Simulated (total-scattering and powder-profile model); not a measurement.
# Preferred orientation in the powder pattern of NaI

NaI, tetragonal, space group I4₁/amd (No. 141), a = 4.429 Å and c = 16.728 Å (computed by DFT). The lines were simulated for Co Kα₁ and Kα₂ radiation, once for crystallites that point in all directions alike and once for a sample with a preferred orientation. Lines that stand closer than their width are drawn as one, and each pattern is scaled to its own strongest.

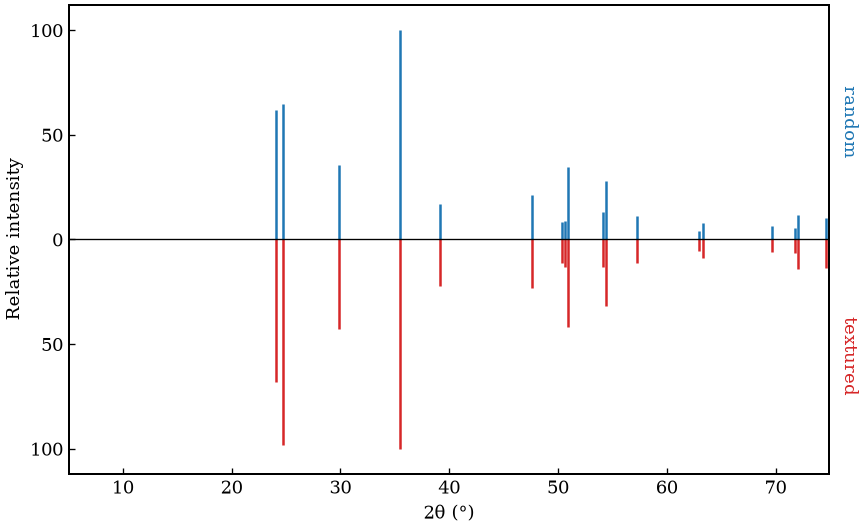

(004) at 24.7° changes most, from 65 % to 98 % of the strongest peak. The texture follows the March–Dollase function with parameter 1.2, over 1: crystallites lie mostly with (010) planes standing on the sample's surface, as needles do, and reflections of planes near to (010) lose. All lines stay in place. Only the intensities mislead, for instance when they are used to find atomic positions or phase fractions. NaI normally takes another structure (Fm3̄m).
